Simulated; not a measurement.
**SnSe2 (P-3m1): G0W0 under other settings**

A base run on SnSe2 (P-3m1), then changed inputs.

Calculated with an electronic-structure code; G0W0 on PBE, plane waves, PAW; PAW set soft_1.

## (1) The structure

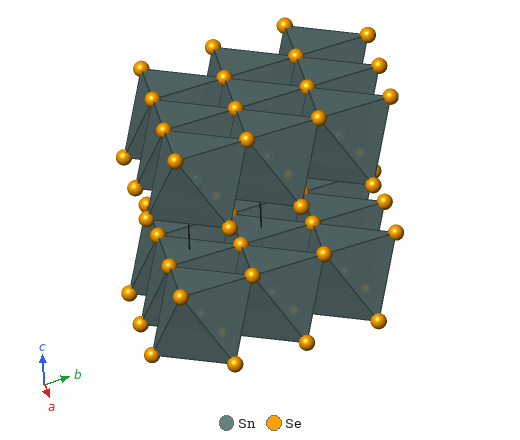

The starting structure, seen slightly off an axis (tin teal, selenium orange). 2×2×1 cells are drawn. Some periodic images of atoms are drawn too.

Geometry: measured cell, ions relaxed with PBE. The runs that relaxed it are not among those shown.

## (2) The base run: 6×6×4 mesh, 175 empty bands, screening to 100 eV, PAW set soft_1 files

Now the one-shot GW correction: screening in the RPA, then the self-energy of the levels asked for. This step takes PAW set soft_1 files.

Input file input.yaml:

```yaml
crystal:
  lattice:
    - [3.811, 0.0, 0.0]
    - [-1.9055, 3.3004228138, 0.0]
    - [0.0, 0.0, 6.136]
  atoms:
    - { symbol: Sn, position: [0.0, 0.0, 0.0] }
    - { symbol: Se, position: [0.3333333333, 0.6666666667, 0.2614399677] }
    - { symbol: Se, position: [0.6666666667, 0.3333333333, 0.7385600323] }
kpoints:
  mp_grid: { grid: [6, 6, 4] }
hamiltonian:
  xc: pbe
  pseudopotentials: { kind: paw, paw: { folder: soft_1 } }
scf:
  occupations: { method: fixed }
gw:
  n_empty_bands: 175
  ecut_chi: 100
  qp_bands: [v2, c2]
  qp_kpoints: band_edges
  screening: { model: contour_deformation }
```

Run with:

```
$ dft run input.yaml --threads 2 --pin off --max-ram 92160MiB --backend cuda --events-out ev --progress --plain --runs-dir out --devices 1 --max-vram 13GiB
```

Numbers of over 12 decimals in the logs are rounded to 6 here.

Output:

```text
GPUs: using 1 of 1 available (devices: 1).
Engine: dft, x86_64-unknown-linux-gnu
Pseudopotentials: kind: paw
Pseudopotential: Sn, paw, valence charge 14, recommended cutoff 420 eV (normal), soft_1/Sn.paw
Pseudopotential: Se, paw, valence charge 16, recommended cutoff 420 eV (normal), soft_1/Se.paw
Functional definition: PBE
  parameter kappa = 0.804
  parameter beta = 0.066725
  exchange = pbe_x(kappa = kappa, mu = beta*pi^2/3)
  correlation = pbe_c(beta = beta)
device memory: the entry about to start is reckoned to put 0.9 GiB on a device that reports 53.0 GiB free (of which the cap on the GPU budget leaves the run 13.0 GiB)
GPU FFT provider: cuFFT
GPU libraries: cuBLAS 13.8.2, cuFFT 12.4.0, cuSOLVER 12.3.4
Crystal: 3 atoms, lattice volume = 77.178 Å³
Basis set: ecut = 420 eV, 1485 PW (Γ)
Bands: 28, of which v1, the nominal top of the filled ones, is band 23 counted from 1 (22 counted from 0)
Symmetry: 12 space group operations
Space group: P-3m1 (ITA 164), of the structure as read, at distance tolerance 4.3e-5 Å
k-points: 24 of 144
Non-local potential: Sn, projectors of the file, l = 0: 2, l = 1: 2, l = 2: 2, l = 3: 1
Non-local potential: Se, projectors of the file, l = 0: 2, l = 1: 2, l = 2: 3, l = 3: 1
PAW form: soft (Blöchl's): semilocal exchange-correlation on the pseudo side does not see the compensation charge
PAW one-centre angular grid: Sn, 590 points (default); XC on 64 Gauss nodes
PAW one-centre angular grid: Se, 590 points (default); XC on 64 Gauss nodes
Initial density: superposition of atomic densities (chi_scale 0.1, normalization cell, long waves kept (reshape's long-wave potential 0.10 eV rms))
Initial wavefunctions: pseudopotential atomic-orbital guess
GPU buffer pool allocated for 32805 grid points (all kernels)
GPU transforms: local potential and band sums: pruned to the plane-wave sphere, on 25×25×45
Functional: x = pbe(κ = 0.804, μ = 0.219515), c = pbe(β = 0.066725)
SCF iter   1: F=—  HF=-16963.819844 eV  |F-HF|=—  |Δ(HF+E_count)|=         —  Δρ=3.23e-2  dr2=1.66e0  ethr=3.10e-3  ⟨swp⟩=5.0  Hψ=2578  notcnv=0  defer=67
preconditioner: auto → Resta (q_TF=auto, 2.503 Å⁻¹)  ε∞=4.0  [insulator: Δε(μ)=0.558 eV  Ē_g=9.780 eV  n_scr=22 (ndim 8)  ℏωp=16.9 eV  f_vac=0.027  ε∞_Penn≈4.0]
SCF iter   2: F=—  HF=-16963.468601 eV  |F-HF|=—  |Δ(HF+E_count)|=   3.51e-1  Δρ=1.63e-2  dr2=2.35e-1  ethr=3.10e-3  ⟨swp⟩=2.0  Hψ=969  notcnv=0  defer=29
SCF iter   3: F=—  HF=-16963.418506 eV  |F-HF|=—  |Δ(HF+E_count)|=   5.01e-2  Δρ=5.34e-3  dr2=1.81e-2  ethr=5.11e-4  ⟨swp⟩=2.0  Hψ=809  notcnv=0  defer=67
SCF iter   4: F=—  HF=-16963.418566 eV  |F-HF|=—  |Δ(HF+E_count)|=   5.98e-5  Δρ=1.08e-3  dr2=1.38e-3  ethr=3.94e-5  ⟨swp⟩=2.0  Hψ=1246  notcnv=0  defer=69
[...]
E_xc         = -295.618973
  E_vxc        = -260.578555  (∫ρ·V_xc dr)
  E_paw        = -8631.685862  (= ΣΔE_a)
  E_vpaw       = -702.965635  (= ΣTr[D̂ρ^β])
  E_aug_tail   = -0.000477  (compensation charges beyond the density's cutoff)
  E_ewald      = -4724.188291
  E_smearing   = -0.000000  (= −TS)
  E_closure    = 0.000000  (closes the sum)
  Σ components = -16963.419068   (vs F -16963.419068, Δ=0.00e0)
--- Band table (eV; the first three rows and the last of 24) ---
  k-point 0: bands = [... 19 lower, 7.4043, 7.6111, 7.6111, 7.7880, 8.8794, 11.0728, 12.6065, 12.6065, ... 1 higher]
  k-point 1: bands = [... 19 lower, 7.3180, 7.3180, 7.7348, 7.7348, 9.8595, 11.0538, 12.4424, 12.4424, ... 1 higher]
  k-point 2: bands = [... 19 lower, 7.2669, 7.2669, 7.8248, 7.8248, 10.4989, 10.9428, 12.2884, 12.2884, ... 1 higher]
  k-point 23: bands = [... 19 lower, 3.7758, 4.2254, 7.5327, 7.5327, 10.1903, 12.2199, 12.2199, 13.7625, ... 1 higher]
--- G₀W₀: contour deformation, 7 samples at zero and on the imaginary axis and 2 off it, 144 q-points, 175 empty bands' worth ---
  eigenvalues of the whole cell's RPA ε∞ on this k-mesh (on a slab, of 1 + 4πα/V) = 11.0095, 14.4259, 14.4259; static W/v taken at q = 0 is 0.074322
  bands read: the sum over 198 bands ends inside a degenerate multiplet in 2 slots, whose members it reads at an even weight; the widest, k=0: bands 198 to 199 (counted from 1) at 1/2 each
  gw.qp_kpoints: band_edges: 19 of 24 stored k-points solved, in 1 pass; an edge of the gap read off the rows below is read off those points alone
    valence top: of the k-points left out ik 20 came nearest to being solved in a further pass, in band 23 (counted from 1, as in the quasiparticle table): it holds the edge there only if its correction is more favourable than any solved in that band by at least 0.506 eV; those differ by 0.059 eV
    conduction bottom: of the k-points left out ik 17 came nearest to being solved in a further pass, in band 24 (counted from 1, as in the quasiparticle table): it holds the edge there only if its correction is more favourable than any solved in that band by at least 0.709 eV; those differ by 0.154 eV
    ik  band        ε_KS         Σx   Σc(E_QP)       V_xc       Z   E_QP_lin       E_QP  E_QP is
     0    22      7.6111   -17.4925     1.7276   -15.4207  0.7220     7.2626     7.2670  root
     0    23      7.7880   -17.6626     1.7424   -15.5492  0.7310     7.4128     7.4170  root
     0    24      8.8794   -11.9369    -3.0539   -15.2112  0.7703     9.1005     9.0998  root
     0    25     11.0728    -8.1307    -3.9961   -12.2763  0.7749    11.2229    11.2224  root
     1    22      7.7348   -17.5248     1.6467   -15.5328  0.7266     7.3856     7.3896  root
     1    23      7.7348   -17.5248     1.6467   -15.5328  0.7266     7.3856     7.3896  root
     1    24      9.8595   -12.3035    -3.2124   -15.7335  0.7545    10.0782    10.0771  root
     1    25     11.0538    -8.4206    -4.0092   -12.5975  0.7731    11.2222    11.2216  root
[...]
23    22      7.5327   -17.3922     1.8078   -15.1997  0.7223     7.1420     7.1481  root
    23    23      7.5327   -17.3922     1.8078   -15.1997  0.7223     7.1420     7.1481  root
    23    24     10.1903   -11.9121    -3.7297   -15.8864  0.7154    10.4366    10.4348  root
    23    25     12.2199    -7.9741    -4.1580   -12.2840  0.7718    12.3720    12.3717  root
[key lines of the parts left out:]
SCF converged after 8 iterations
Free energy (F): -16963.419068 eV
Fermi energy:    7.889192 eV
```

Wall time 35 s (1 × NVIDIA H100 80GB HBM3 (shared by 6 runs) with 2 threads of AMD EPYC 7R13 (Zen 3), shared host); peak memory 1.3 GiB; 52 s of CPU time.

In the SCF lines HF is the Harris–Foulkes energy and dr2 the Hartree energy of the density residual, in eV; the loop may stop once dr2 is under the threshold and the program's other checks hold. Hψ counts applications of the Hamiltonian.

This step gave:

```yaml
bands_summed: 198
rpa_eps_infinity_on_this_mesh_eigenvalues: 11.01, 14.43, 14.43
plane_waves_in_the_screening_matrix: 161
q_points_in_the_mesh: 144
g0w0_gap_on_the_mesh: 1.159 eV
k_of_the_valence_top: 0, 0.1667, -0.25
k_of_the_conduction_bottom: 0, -0.5, -0.5
starting_gap_on_the_mesh: 0.7024 eV
z_at_the_valence_top: 0.7297
z_at_the_conduction_bottom: 0.7531
least_direct_g0w0_gap_on_the_computed_points: 1.683 eV
```

The gap on the mesh goes from 0.70 eV to 1.16 eV, a correction of +0.46 eV. Between the two edge states, bare exchange in place of the xc potential would open the gap by 4.81 eV, and correlation takes back 4.35 eV.

## (3) Variant: potentials

Other atomic data (norm-conserving) test the pseudisation: the cutoff goes from 420 to 1170.09 eV, with the same valence electrons.

This step: G0W0 on PBE, plane waves, norm-conserving pseudopotentials.

Changes to input.yaml since step 2:

```diff
@@ -13,3 +13,3 @@
   xc: pbe
-  pseudopotentials: { kind: paw, paw: { folder: soft_1 } }
+  pseudopotentials: { kind: nc }
 scf:
```

Output:

```text
GPUs: using 1 of 1 available (devices: 1).
[...]
GPU FFT provider: cuFFT
GPU libraries: cuBLAS 13.8.2, cuFFT 12.4.0, cuSOLVER 12.3.4
Crystal: 3 atoms, lattice volume = 77.178 Å³
Basis set: ecut = 1170.089609 eV, 7055 PW (Γ)
Bands: 28, of which v1, the nominal top of the filled ones, is band 23 counted from 1 (22 counted from 0)
[... 1 set-up line as in the run before ...]
[...]
k-points: 24 of 144
[...]
GPU buffer pool allocated for 145800 grid points (all kernels)
[...]
SCF iter   1: F=—  HF=-8807.390325 eV  |F-HF|=—  |Δ(HF+E_count)|=         —  Δρ=3.61e-2  dr2=1.95e0  ethr=3.10e-3  ⟨swp⟩=7.2  Hψ=2862  notcnv=0  defer=67
[...]
SCF iter   8: F=-8806.911292 eV  HF=-8806.911292 eV  |F-HF|=4.32e-8  |Δ(HF+E_count)|=   5.98e-7  Δρ=5.75e-6  dr2=3.25e-8  ethr=2.17e-10  ⟨swp⟩=20.8  Hψ=5119  notcnv=0
SCF 1 converged in 8 iterations: F = -8806.911292 eV  dr2 = 3.25e-8
[...]
0    22      8.2662   -17.4876     1.7407   -15.4169  0.7218     7.9321     7.9362  root
     0    23      8.4535   -17.6476     1.7494   -15.5463  0.7308     8.0978     8.1016  root
     0    24      9.5231   -11.9543    -3.0394   -15.2213  0.7701     9.7515     9.7507  root
     0    25     11.7238    -8.1302    -3.9954   -12.2844  0.7748    11.8832    11.8826  root
     1    22      8.3898   -17.5199     1.6597   -15.5295  0.7264     8.0555     8.0591  root
     1    23      8.3898   -17.5199     1.6597   -15.5295  0.7264     8.0555     8.0591  root
     1    24     10.5091   -12.3223    -3.1972   -15.7468  0.7541    10.7377    10.7364  root
     1    25     11.7050    -8.4177    -4.0084   -12.6025  0.7729    11.8821    11.8814  root
[...]
23    22      8.1924   -17.3827     1.8188   -15.1947  0.7221     7.8174     7.8234  root
    23    23      8.1924   -17.3827     1.8188   -15.1947  0.7221     7.8174     7.8234  root
    23    24     10.8427   -11.9186    -3.7234   -15.8982  0.7151    11.1009    11.0989  root
    23    25     12.8695    -7.9745    -4.1573   -12.2942  0.7715    13.0323    13.0320  root
[key lines of the parts left out:]
SCF converged after 8 iterations
Free energy (F): -8806.911292 eV
Fermi energy:    8.544007 eV
```

Run time: 49 s. Hardware: 1 × NVIDIA H100 80GB HBM3 (shared by 6 runs) with 2 threads; peak memory 1.8 GiB; 72 s of CPU time.

The G0W0 gap on the mesh is 1.149 eV.

Against the base:

```
setting            base          variant
  files  PAW set soft_1  norm-conserving
```

```
                                    quantity  variant   base
                    starting gap on the mesh    0.702  0.702
                        G0W0 gap on the mesh    1.149  1.159
least direct G0W0 gap on the computed points    1.649  1.683
                        Z at the valence top    0.729  0.730
                  Z at the conduction bottom    0.753  0.753
```

## (4) Variant: potentials

This step: G0W0 on PBE, plane waves, PAW.

Changes to input.yaml since step 3:

```diff
@@ -13,3 +13,3 @@
   xc: pbe
-  pseudopotentials: { kind: nc }
+  pseudopotentials: { kind: paw, source: dft }
 scf:
```

Output:

```text
GPUs: using 1 of 1 available (devices: 1).
[...]
GPU FFT provider: cuFFT
GPU libraries: cuBLAS 13.8.2, cuFFT 12.4.0, cuSOLVER 12.3.4
Crystal: 3 atoms, lattice volume = 77.178 Å³
Basis set: ecut = 640 eV, 2827 PW (Γ)
Bands: 33, of which v1, the nominal top of the filled ones, is band 27 counted from 1 (26 counted from 0)
[... 1 set-up line as in the run before ...]
[...]
k-points: 24 of 144
[...]
GPU buffer pool allocated for 55296 grid points (all kernels)
[...]
SCF iter   1: F=—  HF=-20665.461128 eV  |F-HF|=—  |Δ(HF+E_count)|=         —  Δρ=4.73e-2  dr2=3.79e0  ethr=3.10e-3  ⟨swp⟩=4.7  Hψ=2590  notcnv=0  defer=88
[...]
SCF iter   9: F=-20664.481061 eV  HF=-20664.481061 eV  |F-HF|=9.82e-9  |Δ(HF+E_count)|=   2.65e-7  Δρ=2.37e-6  dr2=6.15e-9  ethr=1.85e-10  ⟨swp⟩=4.1  Hψ=2046  notcnv=0
SCF 1 converged in 9 iterations: F = -20664.481061 eV  dr2 = 6.15e-9
[...]
0    26      9.0918   -17.4848     1.7297   -15.4120  0.7221     8.7443     8.7487  root
     0    27      9.2673   -17.6597     1.7391   -15.5465  0.7311     8.8889     8.8932  root
     0    28     10.3639   -11.9261    -3.0569   -15.2002  0.7702    10.5819    10.5811  root
     0    29     12.5543    -8.1212    -4.0030   -12.2691  0.7748    12.6997    12.6993  root
     1    26      9.2156   -17.5174     1.6487   -15.5244  0.7267     8.8673     8.8712  root
     1    27      9.2156   -17.5174     1.6487   -15.5244  0.7267     8.8673     8.8712  root
     1    28     11.3430   -12.2925    -3.2155   -15.7227  0.7544    11.5588    11.5577  root
     1    29     12.5354    -8.4113    -4.0155   -12.5897  0.7729    12.6988    12.6983  root
[...]
23    26      9.0129   -17.3857     1.8087   -15.1926  0.7224     8.6224     8.6285  root
    23    27      9.0129   -17.3857     1.8087   -15.1926  0.7224     8.6224     8.6285  root
    23    28     11.6724   -11.9093    -3.7323   -15.8833  0.7142    11.9159    11.9141  root
    23    29     13.7013    -7.9663    -4.1622   -12.2768  0.7709    13.8502    13.8496  root
[key lines of the parts left out:]
SCF converged after 9 iterations
Free energy (F): -20664.481061 eV
Fermi energy:    9.369874 eV
```

Run time: 36 s. Hardware: 1 × NVIDIA H100 80GB HBM3 (shared by 6 runs) with 2 threads; peak memory 1.5 GiB; 57 s of CPU time.

The G0W0 gap on the mesh is 1.158 eV.

Against the base:

```
setting            base   variant
  files  PAW set soft_1  hard PAW
```

```
                                    quantity  variant   base
                    starting gap on the mesh    0.703  0.702
                        G0W0 gap on the mesh    1.158  1.159
least direct G0W0 gap on the computed points    1.685  1.683
                        Z at the valence top    0.730  0.730
                  Z at the conduction bottom    0.753  0.753
```

## (5) Variant: frequency model

A plasmon pole stands in for the full frequency dependence of the screening; this run shows what that costs in accuracy.

This step: G0W0 on PBE, plane waves, PAW; PAW set soft_1.

Changes to input.yaml since step 4:

```diff
@@ -13,3 +13,3 @@
   xc: pbe
-  pseudopotentials: { kind: paw, source: dft }
+  pseudopotentials: { kind: paw, paw: { folder: soft_1 } }
 scf:
@@ -21,2 +21,2 @@
   qp_kpoints: band_edges
-  screening: { model: contour_deformation }
+  screening: { model: godby_needs }
```

Output:

```text
GPUs: using 1 of 1 available (devices: 1).
[...]
GPU FFT provider: cuFFT
GPU libraries: cuBLAS 13.8.2, cuFFT 12.4.0, cuSOLVER 12.3.4
Crystal: 3 atoms, lattice volume = 77.178 Å³
Basis set: ecut = 420 eV, 1485 PW (Γ)
Bands: 28, of which v1, the nominal top of the filled ones, is band 23 counted from 1 (22 counted from 0)
[... 1 set-up line as in the run before ...]
[...]
k-points: 24 of 144
[...]
GPU buffer pool allocated for 32805 grid points (all kernels)
[...]
SCF iter   1: F=—  HF=-16963.819844 eV  |F-HF|=—  |Δ(HF+E_count)|=         —  Δρ=3.23e-2  dr2=1.66e0  ethr=3.10e-3  ⟨swp⟩=5.0  Hψ=2578  notcnv=0  defer=67
[...]
SCF iter   8: F=-16963.419068 eV  HF=-16963.419068 eV  |F-HF|=1.94e-7  |Δ(HF+E_count)|=   4.23e-6  Δρ=7.68e-6  dr2=8.43e-8  ethr=2.17e-10  ⟨swp⟩=7.8  Hψ=3157  notcnv=0
SCF 1 converged in 8 iterations: F = -16963.419068 eV  dr2 = 8.43e-8
[...]
0    22      7.6111   -17.4925     1.7043   -15.4207  0.7785     7.2428     7.2436  root
     0    23      7.7880   -17.6626     1.7346   -15.5492  0.7806     7.4084     7.4093  root
     0    24      8.8794   -11.9369    -2.9988   -15.2112  0.8012     9.1552     9.1548  root
     0    25     11.0728    -8.1307    -4.0149   -12.2763  0.8016    11.2034    11.2036  root
     1    22      7.7348   -17.5248     1.6312   -15.5328  0.7796     7.3733     7.3740  root
     1    23      7.7348   -17.5248     1.6312   -15.5328  0.7796     7.3733     7.3740  root
     1    24      9.8595   -12.3035    -3.1364   -15.7335  0.7954    10.1534    10.1531  root
     1    25     11.0538    -8.4206    -4.0184   -12.5975  0.8048    11.2132    11.2124  root
[...]
23    22      7.5327   -17.3922     1.7803   -15.1997  0.7788     7.1195     7.1205  root
    23    23      7.5327   -17.3922     1.7803   -15.1997  0.7788     7.1195     7.1205  root
    23    24     10.1903   -11.9121    -3.6064   -15.8864  0.7852    10.5590    10.5581  root
    23    25     12.2199    -7.9741    -4.1812   -12.2840  0.8061    12.3489    12.3485  root
[key lines of the parts left out:]
SCF converged after 8 iterations
Free energy (F): -16963.419068 eV
Fermi energy:    7.889192 eV
```

The job ended after 63 s (1 × NVIDIA H100 80GB HBM3 (shared by 6 runs) with 2 threads; peak memory 1.6 GiB; 94 s of CPU time).

The G0W0 gap on the mesh is 1.202 eV.

Against the base:

```
        setting                 base       variant
frequency model  contour deformation  plasmon pole
```

```
                                    quantity  variant   base
                    starting gap on the mesh    0.702  0.702
                        G0W0 gap on the mesh    1.202  1.159
least direct G0W0 gap on the computed points    1.746  1.683
                        Z at the valence top    0.780  0.730
                  Z at the conduction bottom    0.794  0.753
```

## (6) Results

| Quantity | Value |
| --- | --- |
| base | 1.16 eV, 35 s |
| potentials | 1.15 eV, 49 s |
| potentials | 1.16 eV, 36 s |
| frequency model | 1.20 eV, 63 s |

Potentials: the gap moves by −0.01 eV (the plane-wave cutoff goes from 420 to 1170.09 eV). Potentials: the gap moves by −0.0002 eV (the plane-wave cutoff goes from 420 to 640 eV). Frequency model: the gap moves by +0.04 eV. All runs here use a coarse mesh and modest cutoffs; they test settings and are not final values. The 6×6×4 mesh is coarse for this cell (its supercell is 23 Å along the shortest edge). The RPA ε∞ on it, from the PBE start, is 11.01 and 14.43; such meshes misread the long-range screening, most where the gap is narrow. The many-body steps are scalar-relativistic: spin-orbit coupling is not in them.

[Paths, hosts, dates, memory and timing lines, banners, echoed tables and standing remarks are left out of the program output.]

[Logs are printed without paths, hosts, clocks, repeated set-up lines and the standing remarks that a program may print on its own settings, such as how far it seeks lower states.]

[Runs of the session that timed out or met a known fault of the program may be left out.]

[Cells called generated may have been cut or substituted from an entry of the Crystallography Open Database or the Materials Project.]

[Hosts, paths, dates, database ids (printed as entryN), source tags and the programs' standing remarks are cut or masked in the printed files.]
